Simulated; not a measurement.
# Charge state +3 of Al_i (6-fold void) in AlGaN2 (P3m1), part 2 of 2

Wanted: the geometry of Al_i (6-fold void) at charge +3 in AlGaN2 (P3m1), and the states that it brings. We take a cell of 72 host atoms with 1 Al put in.

Plane-wave PAW DFT, PBEsol; relaxation and single points of a defect supercell at fixed charge in a uniform background.

So far: The structure; Relaxation, PBEsol.

### Step 2. Relaxation, PBEsol (continued)

Level of this step: plane-wave PAW DFT, PBEsol; relaxation of all atoms of a defect supercell at fixed charge in a uniform background.

Step by step:

```
step  energy less that of the first step (eV)  largest force component (eV/Å)
   1                                   0.0000                         13.3075
   2                                  -7.9395                          5.2818
   3                                 -11.2873                          1.9781
   4                                 -11.7968                          0.9880
   5                                 -11.9986                          0.1724
   6                                 -12.0165                          0.0393
   7                                 -12.0091                          0.1951
   8                                 -12.0168                          0.0251
   9                                 -12.0170                          0.0092
```

Relaxation step 7 was tried and not accepted.

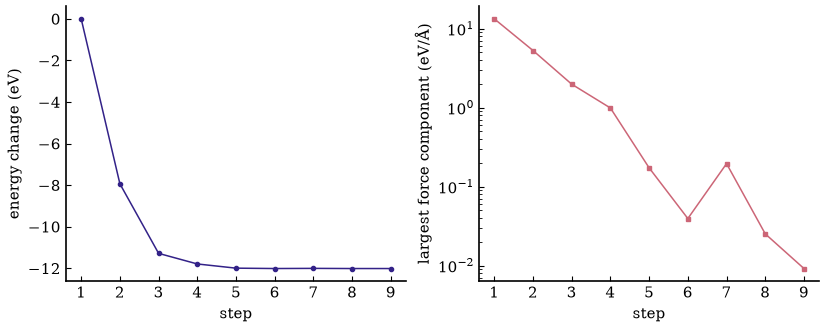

Energy and largest force along the relaxation.

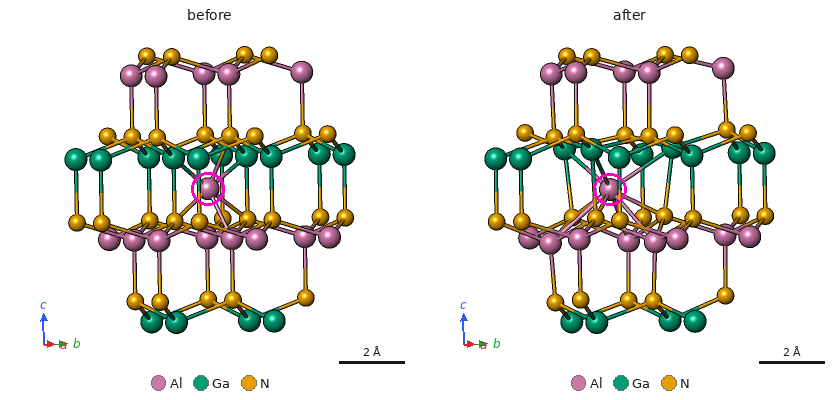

Before and after: the atoms that start within 5 Å of the centre. Al73, which moves most, is ringed if it is among them.

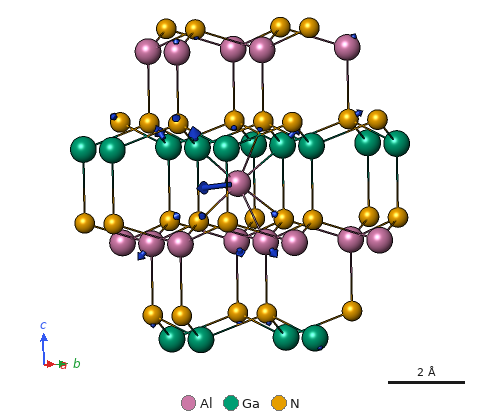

Displacements in the relaxation from the typed sites near the centre, exaggerated, the mean shift taken out; the longest in the cell stands for 0.79 Å.

The atoms that moved most (Å, from the sites as typed, ahead of the random displacement, the mean shift of all atoms taken out):

```
atom      dx      dy      dz  length
Al73  -0.678  -0.400  -0.064   0.790
 Ga2   0.177  -0.091   0.227   0.302
Ga10   0.004   0.201   0.222   0.299
Ga50  -0.163  -0.088   0.223   0.289
Al37   0.123   0.071  -0.137   0.198
 Al5   0.010  -0.126  -0.138   0.187
Al13  -0.099   0.068  -0.134   0.180
 N44   0.010   0.123   0.066   0.140
```

The largest force component ends at 0.0092 eV/Å, within the tolerance of 0.02 eV/Å. The energy fell by 12.02 eV, counted from the randomly displaced start.

Neighbours of Al73 at the end:

```
atom  distance (Å)
  N3         1.911
 N51         1.913
 N11         1.913
 Ga2         2.373
Ga10         2.382
Ga50         2.382
  N4         2.410
 N36         2.412
 N12         2.431
```

### Step 3. Single point

The relaxed structure is kept and the sampling changed to a 2×2×2 shifted mesh. This run also reports how far each state near the gap is spread.

The sampling is now a 2×2×2 shifted mesh.

qp3.point/input.yaml reads:

```yaml
crystal:
  checkpoint: "../qp3.relax.run"
  host: checkpoint
total_charge: 3
basis:
  ecutwfc: 420
  xc_grid: 2
hamiltonian:
  xc: pbesol
kpoints:
  mp_grid: { grid: [2, 2, 2], shift: [0.5, 0.5, 0.5] }
scf:
  occupations: { method: fermi_dirac, width: 0.01 }
  max_iter: 80
output:
  forces: true
  eigenvalues: true
  charged_corrections:
    epsilon: [5.11, 5.11, 5.28]
    static_epsilon: [9.11, 9.11, 10.27]
    defect_position: [0.209209, 0.271271, 0.152244]
  eigenstates: { localisation: true }
  populations: true
  band_densities: [{ bands: [v1, v1] }, { bands: [c1, c1] }]
  write_density: true
  write_potential: true
  volumetric_format: npy
checkpoint:
  read: "../qp3.relax.run"
  write: "../qp3.point.run"
  compress: false
  write_wavefunctions: false
  write_every: 100000
```

Command:

```console
> dft run input.yaml --threads 4 --pin off --max-ram 7536MiB --backend cpu --events-out ev --progress --plain --runs-dir out
```

Numbers of over 12 decimals in the logs are rounded to 6 here.

The log of the run:

```text
[...]
crystal.checkpoint: the structure is that of <dir>, a `relax` run, at its step 9: its result, under pbesol at a charge of 3 e; 73 atoms read, 0 with a starting moment; crystal.structure_sha256 for this input is
[...]
Crystal: 73 atoms, lattice volume = 786.622 Å³
Basis set: ecut = 420 eV, 15335 PW (Γ), exchange–correlation on 128×128×144 points (8 copies of the dense FFT grid, shifted against one another)
Bands: 307, of which v1, the nominal top of the filled ones, is band 234 counted from 1 (233 counted from 0)
Symmetry: 1 space group operations
[...]
k-points: 4 of 8 (time reversal used)
[...]
iter 1 solved again at ethr=6.46e-6 eV; its pass at ethr=3.10e-3 eV (dr2=3.02e-2 eV) is discarded
[...]
SCF iter   7: F=-91069.638230 eV  HF=-91069.638230 eV  |F-HF|=2.40e-9  |Δ(HF+E_count)|=   4.47e-8  Δρ=1.08e-6  dr2=1.02e-8  ethr=2.14e-11  ⟨swp⟩=10.8  Hψ=6893  notcnv=0
SCF 1 converged in 7 iterations: F = -91069.638230 eV  dr2 = 1.02e-8
[...]
SCF converged after 7 iterations
Free energy (F): -91069.638230 eV
[...]
Internal energy: -91069.638230 eV  (E = F + TS)
E sigma→0 (E₀):  -91069.638230 eV
Fermi energy:    10.275592 eV
[...]
--- Forces (eV/Å), atoms counted from 1 ---
  atom   1  Al     0.02906308    -0.01863976     0.00077968
  atom   2  Ga    -0.00542649     0.00268073     0.01464254
  atom   3  N     -0.06476111     0.03872045    -0.00815001
  atom   4  N      0.00342821     0.01161772     0.01777113
  [... 5 atoms left out ...]
  atom  10  Ga    -0.00202852    -0.02398480     0.00725152
  atom  11  N     -0.00513693    -0.01177513    -0.00506229
  atom  12  N      0.04191733    -0.02374676    -0.01282540
  [... 23 atoms left out ...]
  atom  36  N     -0.00732949    -0.00874814     0.01385876
  atom  37  Al     0.00410427    -0.02021925     0.02409883
  [... 13 atoms left out ...]
  atom  51  N      0.00295362     0.01378913    -0.00135249
  [... 21 atoms left out ...]
  atom  73  Al    -0.02763448     0.01399899    -0.02203029
  max |Σ_I F_I| component: 1.17e-4 eV/Å
[...]
F Makov-Payne    = n/a  (the rows are of the electrons' constant alone; dft place-levels tells what screens the charge)
[...]
--- Band table (eV) ---
[...]
[... further k-points left out ...]
--- Löwdin populations: 73 sites ---
  site symbol       q [e]
     0     Al      1.8793
     1     Ga     12.2489
     2      N      5.8919
     3      N      5.7507
  [... 5 atoms left out ...]
     9     Ga     12.2490
    10      N      5.8919
    11      N      5.7506
  [... 23 atoms left out ...]
    35      N      5.7507
    36     Al      1.8769
  [... 13 atoms left out ...]
    50      N      5.8921
  [... 21 atoms left out ...]
    72     Al      1.9061
  spilling = 0.003986 (of n_electrons = 468.000000)
--- Band densities, each state counted as filled ---
  window                                       electrons  max residual (eV)  cut levels
  bands: [v1, v1]                               2.000000             3.5e-9           0
  bands: [c1, c1]                               2.000000             7.9e-5           0
```

The job ended after 67 s (4 threads of Arm Neoverse V2, shared host; peak memory 4.4 GiB; 4.3 min of CPU time).

Under PBEsol at a 2×2×2 shifted mesh the largest force component on this structure is 0.07 eV/Å.

From eigenstates.tsv, first k-point; energies on the run's zero. The participation number counts the atoms that a state is spread over, of 73; bands count from 0.

```
spin  band  energy (eV)  occupation  participation  largest share on  share
both   228        7.996        2.00           31.2               N68   0.08
both   229        8.063        2.00           39.2               N48   0.06
both   230        8.120        2.00           32.2               N64   0.06
both   231        8.166        2.00           35.1               N32   0.07
both   232        8.289        2.00           34.8               N24   0.07
both   233        8.426        2.00           22.5               N72   0.09
both   234       12.451        0.00           31.7              Al73   0.10
both   235       12.838        0.00           36.6              Al73   0.10
both   236       12.994        0.00           54.5              Al13   0.04
both   237       13.109        0.00           48.3              Al73   0.05
both   238       13.286        0.00           47.4               Ga2   0.06
```

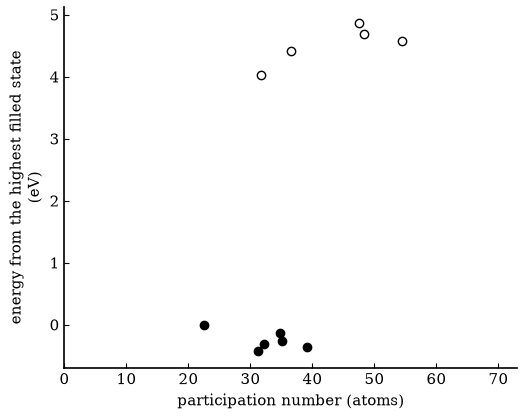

States next to the filling edge at the first k-point: energy against spread. Filled marks are occupied, open marks empty.

Under PBEsol at the first k-point of a 2×2×2 shifted mesh, the highest filled state is spread over 22 of 73 atoms, and the lowest empty one, 4.03 eV above it, is spread over 32 of 73 atoms.

Valence electrons by atom (Löwdin), nearest atoms first, with the excess over far atoms of the same element, which can also hold differences between inequivalent host sites (the log counts sites from 0):

```
atom  distance from the centre (Å)  electrons  excess
Al73                          0.79      1.906   0.029
 N11                          1.74      5.892   0.060
  N3                          1.76      5.892   0.060
 N36                          1.86      5.751  -0.081
Al37                          2.05      1.877   0.000
Ga10                          2.13     12.249   0.013
 Ga2                          2.13     12.249   0.013
 N51                          2.66      5.892   0.060
```

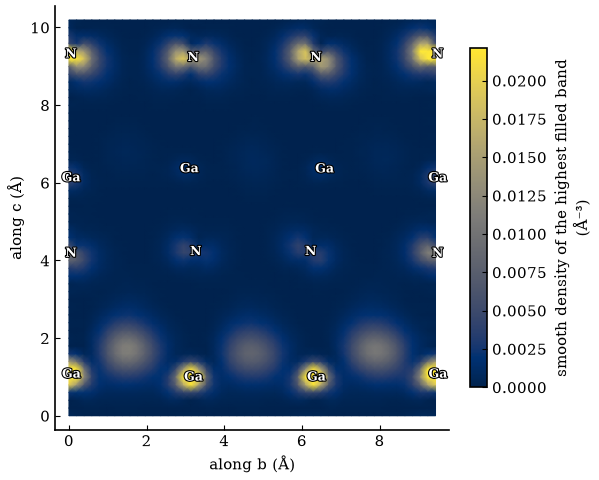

Smooth density of the highest filled band in the bc plane at fractional x = 0.209, through the centre, with atoms of Ga and N within 0.45 Å of it.

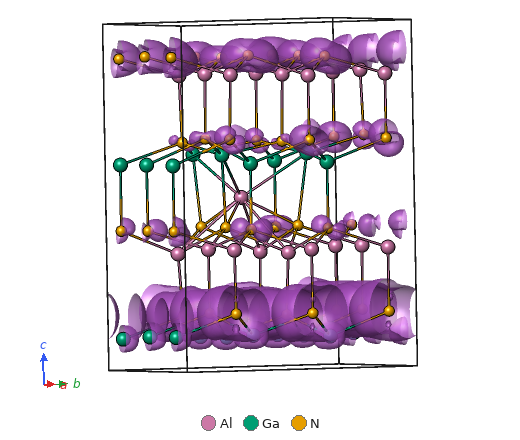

Surface of smooth density of the highest filled band = 0.0069 Å⁻³, which holds about 70 % of the integral of its size.

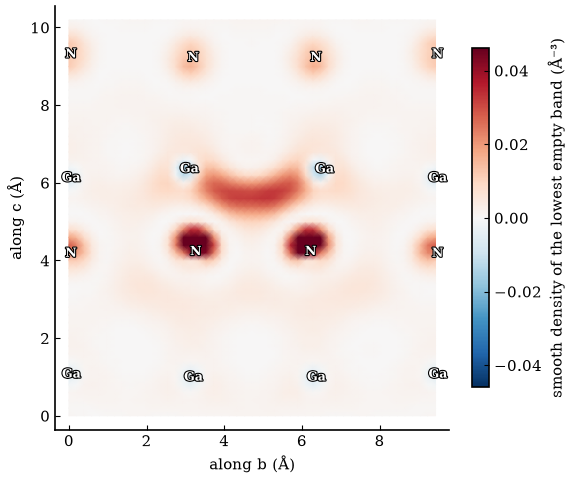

Smooth density of the lowest empty band in the bc plane at fractional x = 0.209, through the centre, with atoms of Ga and N within 0.45 Å of it.

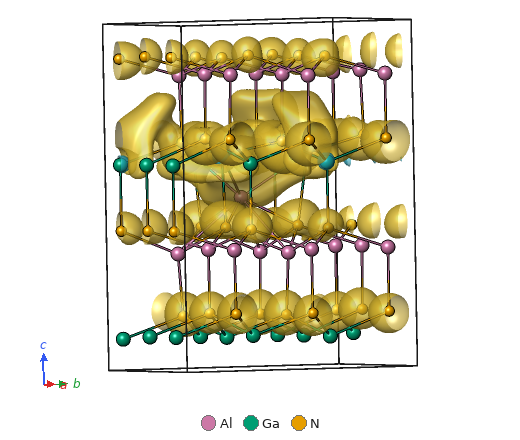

Surfaces of smooth density of the lowest empty band = ±0.0061 Å⁻³, which hold about 50 % of the integral of its size. The two colours are the two signs.

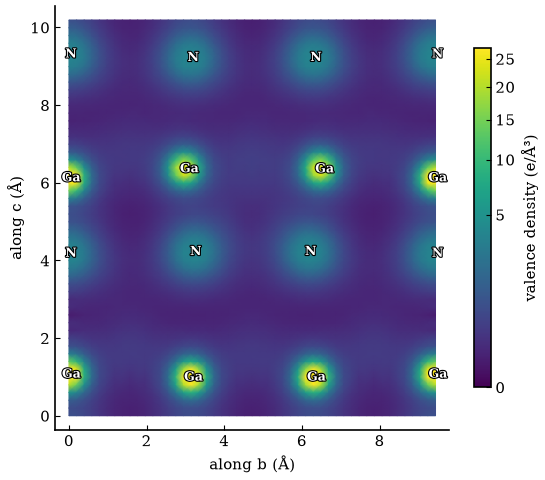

Valence density in the bc plane at fractional x = 0.209, through the centre, with atoms of Ga and N within 0.45 Å of it. It is the smooth field of the valence electrons, not physical close to the nuclei. The colour scale is stretched toward low values.

From the caveats of place-levels on the PBEsol run of this state at a 2×2×2 shifted mesh, each cut to its opening words:

- charge +3: it parts from the run at its places by a charge that spreads by about 2.6 Å along one vector (1.4 Å or more is wide), by its potential at epsilon [5.11, 5.11, [...]
- charge +3: its alignment with the host at atomic sites is doubtful: the mean over the far sites moves by -0.0641 eV from their farther parts to their nearer, more than [...]
- charge +3: its displacements don't fall off away from the defect: farther atoms stand 0.041 Å off the host's places

### Step 4. Results

* charge: +3
* total moment: none, the run has no spin polarisation
* energy gained in the first finished relaxation of this state as set up: 12.02 eV, from the start as set up
* largest displacement from the places given at the start: 0.79 Å
* neighbours of Al73: N 1.91, N 1.91, N 1.91, Ga 2.37, Ga 2.38, Ga 2.38, N 2.41, N 2.41, N 2.43 Å
* highest filled state at the first k-point: spread over 22 of 73 atoms
* lowest empty state at the first k-point: 4.03 eV above it, spread over 32 of 73 atoms

What this shows: At charge +3 the cell relaxes by 12.02 eV from its start (a figure that depends in part on that start) in its first finished relaxation; after the last one (PBEsol) atoms stand up to 0.79 Å from the places given at the start; at the first k-point the highest filled state is spread over 22 of 73 atoms and the lowest empty one lies 4.03 eV above it. place-levels (PBEsol) holds charge +3 at 0 μB, and puts (+3/+2) at 2.04 eV above the valence top, with a gap of 2.82 eV. The energy fell by 12.017 eV from the randomly displaced start; against the sites as typed, Al73 ends farthest off, by 0.79 Å, once the mean shift is taken out. Al73 ends 0.79 Å from where it was put, so the defect's name tells the start alone. Against a neutral run at the same places, place-levels reads the difference in charge as wide (2.64 Å where it is widest against the cell, wide from 1.42 Å); the carrier so read can be that of either run. Keep in mind: PBEsol makes the gap too small and tends to spread out bound carriers.

[Logs are printed without paths, hosts, clocks, repeated set-up lines and the standing remarks that a program may print on its own settings, such as how far it seeks lower states.]

[Hosts, paths, dates, database ids (printed as entryN), source tags and the programs' standing remarks are cut or masked in the printed files.]

[A defect's name tells the site on which it was built; relaxed atoms can leave that site.]

[For some hosts the program warned that the k-mesh of the response run may be too coarse for force constants and the static dielectric constant; such warnings are not shown here.]
